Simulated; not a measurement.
Geometry relaxation, with input and output: Si$_{3}$N (part 1 of 2)

- system: Si$_{3}$N (slab, 8 atoms in the cell)
- method: DFT PBE, scalar-relativistic, plane waves, PAW, PAW set soft_1, no spin polarisation

The structure derives from a Materials Project entry. The input holds or restrains some coordinates. Forces given for the steps count only the free coordinates. Figures and captions count atoms from 1; the log counts them from 0 in places.

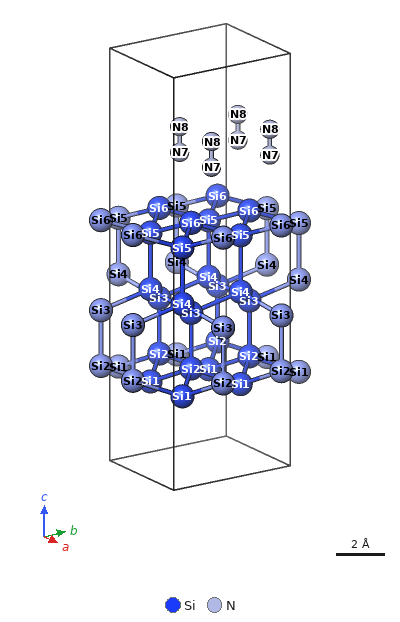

The structure as given in the input (ball-and-stick view of the 2 × 2 repeat of the cell, with the vacuum cut short, seen slightly off an axis; neighbours outside the cell are drawn fainter; atoms are numbered from 1 in the order of the input). An atom can appear more than once, as a periodic image. Near neighbours in the periodic cell (some may lie outside the picture): Si has 3 Si at 2.32 to 2.36 Å; Si has 4 Si at 2.32 to 2.41 Å; N has 1 N at 1.10 Å.

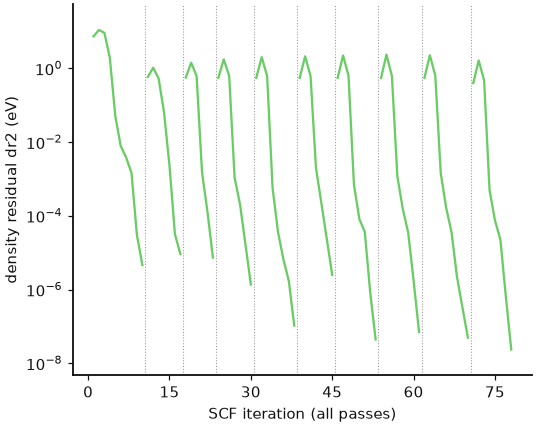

Convergence of the self-consistent field: density residual dr2 against the SCF iteration. The dotted lines part the SCF passes of the relaxation: geometry steps, rejected trials and re-solves on a re-selected basis. The 10 passes take 6 to 10 iterations each, 78 in all.

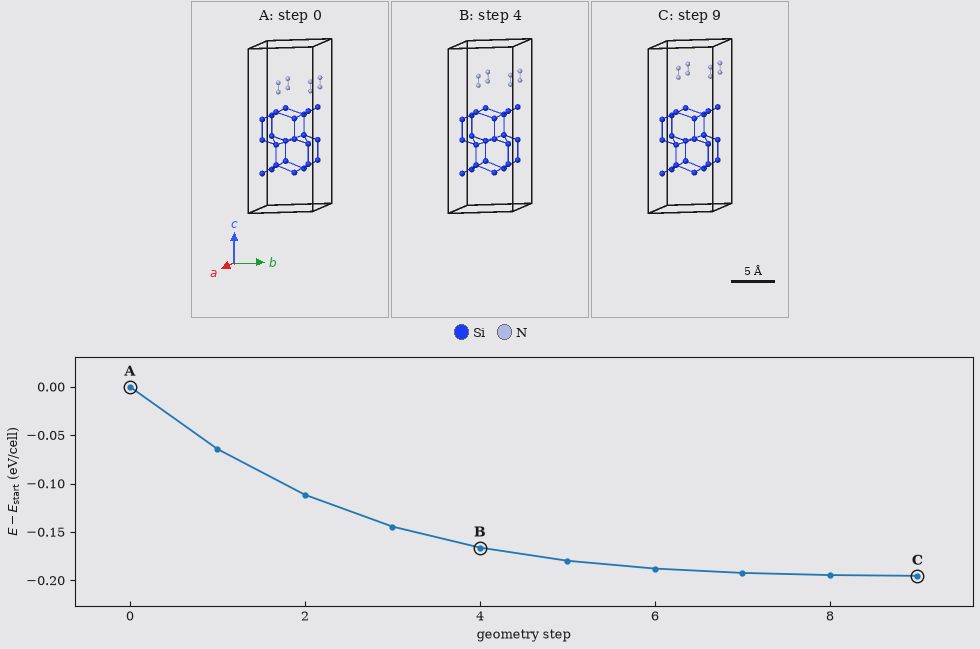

Frames of the restrained relaxation (ball-and-stick view of the 2 × 2 repeat of the cell, with the vacuum cut short, seen slightly off an axis) above the curves, on which the letters mark them (the first geometry is step 0 here and step 1 in the log).

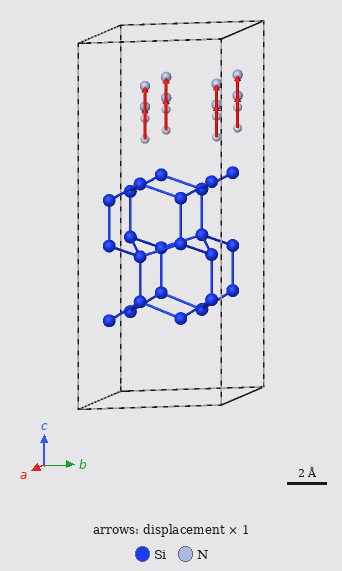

Start (faint) and end (solid) with the displacements as red arrows, at true length (ball-and-stick view of the 2 × 2 repeat of the cell, with the vacuum cut short, seen slightly off an axis). After 9 geometry steps the energy has fallen by 0.195 eV per cell of the calculation. The largest force component goes from 1 to 0.0019 eV/Å. The largest moves, 1.72 Å, are those of N7 and N8. Si stays in place. The cell doesn't change. (Atoms are counted from 1 in the order of the input.)

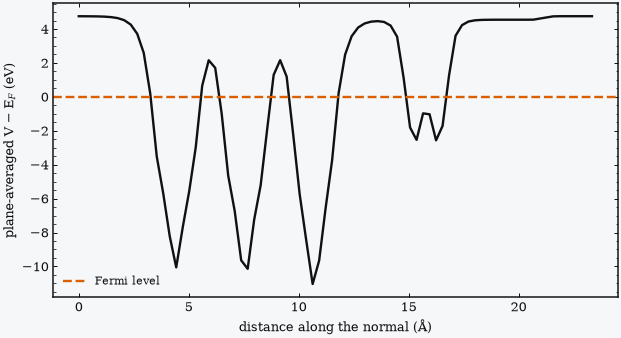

Plane average of the electrostatic potential energy of an electron across the cell, from the Fermi level. The vacuum level lies 4.55 eV above the Fermi level on the upper side and 4.75 eV on the lower.

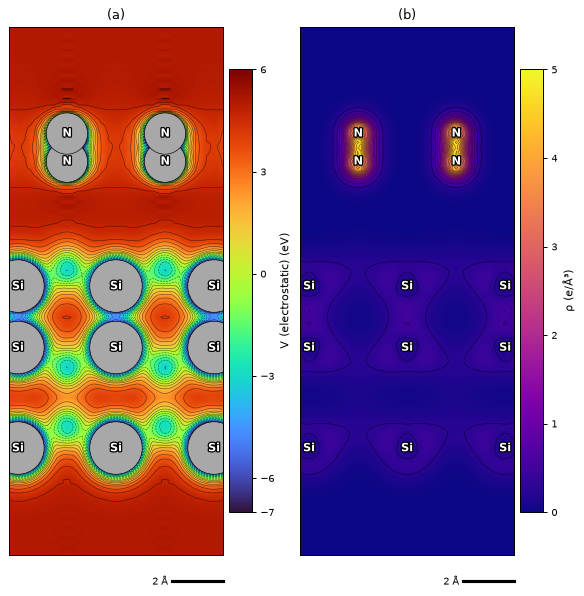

(a) electrostatic potential (local pseudopotential plus Hartree) felt by an electron; (b) valence charge density (pseudo) on the (100) plane of the calculation cell, a cut from vacuum to vacuum. Grey discs, where drawn, cover atomic cores. The section cuts through Si and N sites. N–N (1.10 Å): ρ at the midpoint is about 4.6 e/Å³. Si–Si (2.41 Å): ρ at the midpoint is about 0.49 e/Å³, a local maximum along the line. The density dies away to nearly zero in the vacuum. The fields are those of the smooth PAW valence density.

These pictures come from the run below.

The input
```yaml
crystal:
  lattice:
    - [3.8510821792, 0.0, 0.0]
    - [-1.9255410896, 3.3351349992, 0.0]
    - [0.0, 0.0, 23.6320432237]
  atoms:
    - { symbol: Si, position: [0.6666666667, 0.3333333333, 0.169261708] }
    - { symbol: Si, position: [0.3333333333, 0.6666666667, 0.2031599699] }
    - { symbol: Si, position: [0.3333333333, 0.6666666667, 0.3039238099] }
    - { symbol: Si, position: [0.6666666667, 0.3333333333, 0.336271074] }
    - { symbol: Si, position: [0.6666666667, 0.3333333333, 0.4384218633] }
    - { symbol: Si, position: [0.3333333333, 0.6666666667, 0.4668256197] }
    - { symbol: "N", position: [0.6666666667, 0.8333333333, 0.5726141873] }
    - { symbol: "N", position: [0.6666666667, 0.8333333333, 0.619161157] }
basis:
  ecutwfc: 420
kpoints:
  mp_grid: { grid: [9, 9, 1] }
hamiltonian:
  xc: pbe
  pseudopotentials: { kind: paw, paw: { folder: soft_1 } }
scf:
  occupations: { method: gaussian, width: 0.05 }
output:
  forces: true
  eigenvalues: true
  write_density: true
  write_potential: true
  elf: true
  volumetric_format: npy
relax:
  adjacent_minimum: "off"
  f_tol: 0.025
  max_steps: 16
  constraints: [{ sites: [0, 1, 2, 3, 4, 5] }, { sites: [6, 7], fix: xy }]
efield:
  axis: 3
  dipole_correction: true
  ramp_width: 0.04
```

Command:
```bash
dft run input.yaml --threads 1 --pin off --max-ram 3072MiB --backend cpu --events-out ev --progress --plain --runs-dir out
```

Output
```
Engine: dft, aarch64-unknown-linux-gnu
Pseudopotentials: kind: paw
Pseudopotential: Si, paw, valence charge 4, recommended cutoff 420 eV (normal), [file]
Pseudopotential: N, paw, valence charge 5, recommended cutoff 420 eV (normal), [file]
Functional definition: PBE
  parameter kappa = 0.804
  parameter beta = 0.06672455060314922
  exchange = pbe_x(kappa = kappa, mu = beta*pi^2/3)
  correlation = pbe_c(beta = beta)
Crystal: 8 atoms, lattice volume = 303.527 Å³
Basis set: ecut = 420 eV, 5935 PW (Γ), exchange–correlation on 54×54×320 points (8 copies of the dense FFT grid, shifted against one another)
Bands: 25, of which v1, the nominal top of the filled ones, is band 17 counted from 1 (16 counted from 0)
Symmetry: 2 space group operations
Space group: Cm (ITA 8), of the structure as read, at distance tolerance 6.7e-5 Å
k-points: 25 of 81 (time reversal used)
Non-local potential: Si, projectors of the file, l = 0: 2, l = 1: 2, l = 2: 1
Non-local potential: N, projectors of the file, l = 0: 2, l = 1: 2, l = 2: 1
PAW form: soft (Blöchl's): semilocal exchange-correlation on the pseudo side does not see the compensation charge
PAW one-centre angular grid: Si, 110 points (default); XC on 64 Gauss nodes
PAW one-centre angular grid: N, 110 points (default); XC on 64 Gauss nodes
Initial wavefunctions: pseudopotential atomic-orbital guess
Functional: x = pbe(κ = 0.804, μ = 0.2195149727645171), c = pbe(β = 0.06672455060314922)
SCF iter   1: F=—  HF=-4581.809065 eV  |F-HF|=—  |Δ(HF+E_count)|=         —  Δρ=4.49e-2  dr2=7.44e0  ethr=3.10e-3  p=0.000 e·Å  D=1.92e-8 V/Å  ΔV_dip=-0.00 eV  dr2_dipole=1.42e0  V_vac-E_F(+/−)=6.17/6.17 eV  ⟨swp⟩=11.0  Hψ=4670  notcnv=0  defer=5
efield: sawtooth ramp at fractional position 0.8742 (placed from the atoms, in the widest stretch of the axis that holds none; the zero of the levels goes with the place), width 0.0400; the density the first Hamiltonian is built on has a dipole p = 0.000 e·Å; the dipole correction subtracts the counter field D = 1.92e-8 V/Å, which shifts the + side's vacuum level by -0.00 eV against the − side's; the planar-averaged density in the ramp window peaks in size at 2.6e-6 e/Å³
preconditioner: auto → LDOS  [insulator: Δε(μ)=0.081 eV  Ē_g=8.192 eV  σ=0.050 eV  W_gap=0.70  n_scr=20 (ndim 8)  ℏωp=12.1 eV  f_vac=0.407  D(μ)=1.20/eV (n_scr^D=6)  ε∞_Penn≈3.2  β→1.0]
SCF iter   2: F=—  HF=-4580.922789 eV  |F-HF|=—  |Δ(HF+E_count)|=   8.86e-1  Δρ=1.96e-2  dr2=1.10e1  ethr=3.10e-3  p=0.191 e·Å  D=1.14e-1 V/Å  ΔV_dip=-2.69 eV  dr2_dipole=7.61e0  V_vac-E_F(+/−)=2.44/5.14 eV  ⟨swp⟩=4.0  Hψ=1719  notcnv=0  defer=73
SCF iter   3: F=—  HF=-4580.540365 eV  |F-HF|=—  |Δ(HF+E_count)|=   3.82e-1  Δρ=1.17e-2  dr2=9.19e0  ethr=3.10e-3  p=-0.019 e·Å  D=-1.16e-2 V/Å  ΔV_dip=0.27 eV  dr2_dipole=5.76e0  V_vac-E_F(+/−)=4.98/4.70 eV  ⟨swp⟩=3.0  Hψ=1539  notcnv=0  defer=51
SCF iter   4: F=—  HF=-4580.325187 eV  |F-HF|=—  |Δ(HF+E_count)|=   2.15e-1  Δρ=6.03e-3  dr2=1.94e0  ethr=3.10e-3  p=-0.018 e·Å  D=-1.04e-2 V/Å  ΔV_dip=0.25 eV  dr2_dipole=1.37e0  V_vac-E_F(+/−)=5.12/4.87 eV  ⟨swp⟩=1.4  Hψ=841  notcnv=0  defer=51
SCF iter   5: F=—  HF=-4580.266194 eV  |F-HF|=—  |Δ(HF+E_count)|=   5.90e-2  Δρ=2.07e-3  dr2=5.24e-2  ethr=3.10e-3  p=0.029 e·Å  D=1.74e-2 V/Å  ΔV_dip=-0.41 eV  dr2_dipole=1.81e-2  V_vac-E_F(+/−)=4.53/4.94 eV  ⟨swp⟩=2.0  Hψ=656  notcnv=0  defer=51
SCF iter   6: F=—  HF=-4580.262682 eV  |F-HF|=—  |Δ(HF+E_count)|=   3.51e-3  Δρ=5.36e-4  dr2=7.89e-3  ethr=1.54e-4  p=0.032 e·Å  D=1.90e-2 V/Å  ΔV_dip=-0.45 eV  dr2_dipole=2.57e-3  V_vac-E_F(+/−)=4.50/4.95 eV  ⟨swp⟩=2.4  Hψ=1168  notcnv=0  defer=52
SCF iter   7: F=—  HF=-4580.262381 eV  |F-HF|=—  |Δ(HF+E_count)|=   3.01e-4  Δρ=3.00e-4  dr2=3.84e-3  ethr=2.32e-5  p=0.032 e·Å  D=1.90e-2 V/Å  ΔV_dip=-0.45 eV  dr2_dipole=2.05e-3  V_vac-E_F(+/−)=4.46/4.91 eV  ⟨swp⟩=1.4  Hψ=609  notcnv=0  defer=52
SCF iter   8: F=—  HF=-4580.262320 eV  |F-HF|=—  |Δ(HF+E_count)|=   6.15e-5  Δρ=1.80e-4  dr2=1.45e-3  ethr=1.13e-5  p=0.032 e·Å  D=1.92e-2 V/Å  ΔV_dip=-0.45 eV  dr2_dipole=7.38e-4  V_vac-E_F(+/−)=4.44/4.89 eV  ⟨swp⟩=1.0  Hψ=595  notcnv=0  defer=52
SCF iter   9: F=—  HF=-4580.262283 eV  |F-HF|=—  |Δ(HF+E_count)|=   3.72e-5  Δρ=6.00e-5  dr2=2.96e-5  ethr=4.27e-6  p=0.032 e·Å  D=1.93e-2 V/Å  ΔV_dip=-0.46 eV  dr2_dipole=3.45e-7  V_vac-E_F(+/−)=4.42/4.88 eV  ⟨swp⟩=1.1  Hψ=585  notcnv=0  defer=52
SCF iter  10: F=-4580.262274 eV  HF=-4580.262278 eV  |F-HF|=3.90e-6  |Δ(HF+E_count)|=   4.93e-6  Δρ=2.44e-5  dr2=4.61e-6  ethr=4.60e-8  p=0.032 e·Å  D=1.89e-2 V/Å  ΔV_dip=-0.45 eV  dr2_dipole=1.43e-6  V_vac-E_F(+/−)=4.42/4.87 eV  ⟨swp⟩=23.8  Hψ=7831  notcnv=0
SCF 1 converged in 10 iterations: F = -4580.262274 eV  dr2 = 4.61e-6
  Residual-converged pass: ⟨swp⟩=1.2  Hψ=730  notcnv=0  max |occ|·‖R‖ = 7.0e-9 eV (tolerance 1.0e-8 eV)  dr2=4.61e-6  dr2_onsite=4.84e-8  max |Δocc| = 2.3e-10
  greatest PAW one-centre occupation: 0.859 electrons in one spin orbital (limit 2), on the N atom at site 7 (counted from 0), in its partial waves of l = 0
relax step   1: F+E_penalty+E_count = -4580.26227400 eV  Δ(F+E_penalty+E_count) = +0.000e0 eV  max|allowed force component| = 9.990e-1 eV/Å  Δτ_max = 0.0000 Å  (10 SCF iters, dr2 threshold 1.56e-5 eV, accepted)
Initial density: handed on by an earlier stage of this run
Initial wavefunctions: those handed on with the density
iter 1 solved again at ethr=1.70e-3 eV; its pass at ethr=3.10e-3 eV (dr2=5.77e-1 eV) is discarded
SCF iter   1: F=—  HF=-4580.363295 eV  |F-HF|=—  |Δ(HF+E_count)|=         —  Δρ=2.76e-2  dr2=5.87e-1  ethr=1.70e-3  p=0.032 e·Å  D=1.89e-2 V/Å  ΔV_dip=-0.45 eV  dr2_dipole=7.38e-2  V_vac-E_F(+/−)=4.42/4.87 eV  ⟨swp⟩=1.0  Hψ=3063  notcnv=0  defer=2
efield: sawtooth ramp at fractional position 0.8742 (handed on by an earlier solve), width 0.0400; the density the first Hamiltonian is built on has a dipole p = 0.032 e·Å; the dipole correction subtracts the counter field D = 1.89e-2 V/Å, which shifts the + side's vacuum level by -0.45 eV against the − side's; the planar-averaged density in the ramp window peaks in size at 4.8e-6 e/Å³
preconditioner: auto → LDOS  [metal: Δε(μ)=0.030 eV  Ē_g=7.976 eV  σ=0.050 eV  W_gap=0.32  n_scr=20 (ndim 8)  ℏωp=12.1 eV  f_vac=0.412  D(μ)=3.09/eV (n_scr^D=10)  β→1.0]
SCF iter   2: F=—  HF=-4580.519815 eV  |F-HF|=—  |Δ(HF+E_count)|=   1.57e-1  Δρ=1.74e-2  dr2=1.04e0  ethr=1.70e-3  p=-0.010 e·Å  D=-6.03e-3 V/Å  ΔV_dip=0.14 eV  dr2_dipole=3.20e-2  V_vac-E_F(+/−)=4.98/4.83 eV  ⟨swp⟩=2.9  Hψ=1171  notcnv=0  defer=2
SCF iter   3: F=—  HF=-4580.409975 eV  |F-HF|=—  |Δ(HF+E_count)|=   1.10e-1  Δρ=1.14e-2  dr2=5.27e-1  ethr=1.70e-3  p=0.052 e·Å  D=3.12e-2 V/Å  ΔV_dip=-0.74 eV  dr2_dipole=5.26e-6  V_vac-E_F(+/−)=4.10/4.83 eV  ⟨swp⟩=3.0  Hψ=1443  notcnv=0  defer=4
SCF iter   4: F=—  HF=-4580.337920 eV  |F-HF|=—  |Δ(HF+E_count)|=   7.21e-2  Δρ=4.19e-3  dr2=6.27e-2  ethr=1.55e-3  p=0.039 e·Å  D=2.32e-2 V/Å  ΔV_dip=-0.55 eV  dr2_dipole=1.90e-3  V_vac-E_F(+/−)=4.29/4.84 eV  ⟨swp⟩=2.0  Hψ=639  notcnv=0  defer=4
SCF iter   5: F=—  HF=-4580.326886 eV  |F-HF|=—  |Δ(HF+E_count)|=   1.10e-2  Δρ=8.07e-4  dr2=2.29e-3  ethr=1.84e-4  p=0.031 e·Å  D=1.87e-2 V/Å  ΔV_dip=-0.44 eV  dr2_dipole=2.20e-4  V_vac-E_F(+/−)=4.39/4.84 eV  ⟨swp⟩=2.0  Hψ=1061  notcnv=0  defer=40
SCF iter   6: F=—  HF=-4580.326583 eV  |F-HF|=—  |Δ(HF+E_count)|=   3.02e-4  Δρ=1.13e-4  dr2=3.19e-5  ethr=6.74e-6  p=0.029 e·Å  D=1.75e-2 V/Å  ΔV_dip=-0.41 eV  dr2_dipole=2.49e-6  V_vac-E_F(+/−)=4.42/4.83 eV  ⟨swp⟩=2.0  Hψ=847  notcnv=0  defer=45
SCF iter   7: F=-4580.326573 eV  HF=-4580.326580 eV  |F-HF|=7.22e-6  |Δ(HF+E_count)|=   3.17e-6  Δρ=5.47e-5  dr2=9.22e-6  ethr=9.38e-8  p=0.029 e·Å  D=1.74e-2 V/Å  ΔV_dip=-0.41 eV  dr2_dipole=4.69e-7  V_vac-E_F(+/−)=4.42/4.83 eV  ⟨swp⟩=20.0  Hψ=6610  notcnv=0
SCF 2 converged in 7 iterations: F = -4580.326573 eV  dr2 = 9.22e-6
[... from here on the iterations of each SCF are left out, up to the last one ...]
  Residual-converged pass: ⟨swp⟩=1.0  Hψ=726  notcnv=0  max |occ|·‖R‖ = 7.1e-9 eV (tolerance 1.0e-8 eV)  dr2=9.22e-6  dr2_onsite=2.51e-7  max |Δocc| = 5.2e-10
relax step   2: F+E_penalty+E_count = -4580.32657304 eV  Δ(F+E_penalty+E_count) = -6.430e-2 eV  max|allowed force component| = 4.443e-1 eV/Å  Δτ_max = 0.1950 Å  (7 SCF iters, dr2 threshold 6.24e-5 eV, accepted)
efield: sawtooth ramp at fractional position 0.8742 (handed on by an earlier solve), width 0.0400; the density the first Hamiltonian is built on has a dipole p = 0.029 e·Å; the dipole correction subtracts the counter field D = 1.74e-2 V/Å, which shifts the + side's vacuum level by -0.41 eV against the − side's; the planar-averaged density in the ramp window peaks in size at 3.7e-6 e/Å³
preconditioner: auto → LDOS  [insulator: Δε(μ)=0.067 eV  Ē_g=7.974 eV  σ=0.050 eV  W_gap=0.61  n_scr=20 (ndim 8)  ℏωp=12.1 eV  f_vac=0.406  D(μ)=2.42/eV (n_scr^D=8)  ε∞_Penn≈3.3  β→1.0]
SCF 3 converged in 6 iterations: F = -4580.373841 eV  dr2 = 7.36e-6
relax step   3: F+E_penalty+E_count = -4580.37384121 eV  Δ(F+E_penalty+E_count) = -4.727e-2 eV  max|allowed force component| = 2.719e-1 eV/Å  Δτ_max = 0.1950 Å  (6 SCF iters, dr2 threshold 1.23e-5 eV, accepted)
efield: sawtooth ramp at fractional position 0.8742 (handed on by an earlier solve), width 0.0400; the density the first Hamiltonian is built on has a dipole p = 0.028 e·Å; the dipole correction subtracts the counter field D = 1.69e-2 V/Å, which shifts the + side's vacuum level by -0.40 eV against the − side's; the planar-averaged density in the ramp window peaks in size at 3.4e-6 e/Å³
preconditioner: auto → LDOS  [insulator: Δε(μ)=0.097 eV  Ē_g=7.975 eV  σ=0.050 eV  W_gap=0.73  n_scr=20 (ndim 8)  ℏωp=12.1 eV  f_vac=0.401  D(μ)=2.20/eV (n_scr^D=8)  ε∞_Penn≈3.3  β→1.0]
SCF 4 converged in 7 iterations: F = -4580.406711 eV  dr2 = 1.37e-6
relax step   4: F+E_penalty+E_count = -4580.40671066 eV  Δ(F+E_penalty+E_count) = -3.287e-2 eV  max|allowed force component| = 1.373e-1 eV/Å  Δτ_max = 0.1949 Å  (7 SCF iters, dr2 threshold 1.46e-5 eV, accepted)
efield: sawtooth ramp at fractional position 0.8742 (handed on by an earlier solve), width 0.0400; the density the first Hamiltonian is built on has a dipole p = 0.026 e·Å; the dipole correction subtracts the counter field D = 1.57e-2 V/Å, which shifts the + side's vacuum level by -0.37 eV against the − side's; the planar-averaged density in the ramp window peaks in size at 4.7e-6 e/Å³
preconditioner: auto → LDOS  [insulator: Δε(μ)=0.123 eV  Ē_g=7.971 eV  σ=0.050 eV  W_gap=0.78  n_scr=20 (ndim 8)  ℏωp=12.1 eV  f_vac=0.397  D(μ)=2.18/eV (n_scr^D=8)  ε∞_Penn≈3.3  β→1.0]
SCF 5 converged in 8 iterations: F = -4580.428426 eV  dr2 = 1.05e-7
relax step   5: F+E_penalty+E_count = -4580.42842581 eV  Δ(F+E_penalty+E_count) = -2.172e-2 eV  max|allowed force component| = 1.223e-1 eV/Å  Δτ_max = 0.1950 Å  (8 SCF iters, dr2 threshold 4.81e-6 eV, accepted)
efield: sawtooth ramp at fractional position 0.8742 (handed on by an earlier solve), width 0.0400; the density the first Hamiltonian is built on has a dipole p = 0.023 e·Å; the dipole correction subtracts the counter field D = 1.40e-2 V/Å, which shifts the + side's vacuum level by -0.33 eV against the − side's; the planar-averaged density in the ramp window peaks in size at 3.2e-6 e/Å³
preconditioner: auto → LDOS  [insulator: Δε(μ)=0.132 eV  Ē_g=7.968 eV  σ=0.050 eV  W_gap=0.80  n_scr=20 (ndim 8)  ℏωp=12.1 eV  f_vac=0.394  D(μ)=2.21/eV (n_scr^D=8)  ε∞_Penn≈3.3  β→1.0]
SCF 6 converged in 7 iterations: F = -4580.442032 eV  dr2 = 2.49e-6
```

Cost: the PBE relaxation behind this (8 atoms in its input) took 3.9 min (wall time) on one thread of Arm Neoverse V1, with a peak memory of 0.5 GiB. The host was shared, and the program was a development build.
